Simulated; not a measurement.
# X-ray emission from the valence band of 1T-PtSe₂ monolayer stretched by 3 %

1T-PtSe₂ monolayer stretched by 3 %, a = 3.836 Å in the plane. Calculated with the PBEsol functional (a plane-wave cutoff of 420 eV and 12 × 12 × 1 k-points). Each emission line was made from the density of states around the emitting atom, broadened by 0.5 eV (Gaussian, full width) and by the core hole's lifetime, without transition matrix elements; energies count from the valence-band top, not from the core level.

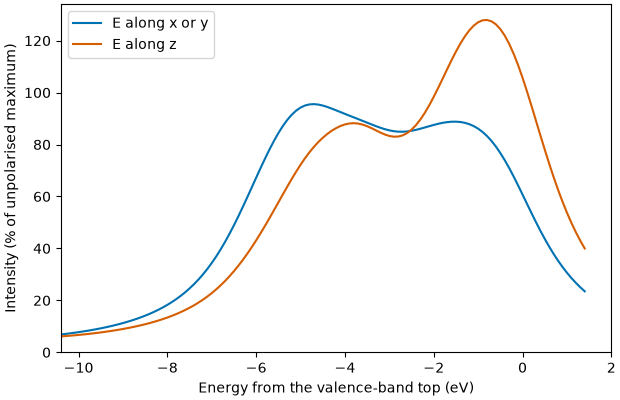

Peaks of over 60 % of a curve's maximum lie at −4.7 and −1.5 eV with E along x or y; −3.8 and −0.8 eV with E along z. The Se K-beta valence line shows p states of Se, and light polarised along an axis picks the p orbitals that point along it. The difference between the curves is the anisotropy of these orbitals in the crystal.

The run has no spin–orbit coupling, which matters for Pt.

The run (SCF, states at listed k-points and DOS, PBEsol, PtSe2, 3 atoms, k-mesh 12×12×1, cutoff 420 eV) took 4 s on 4 threads of Intel Xeon Platinum 8375C at 2.90GHz (Ice Lake), shared host.
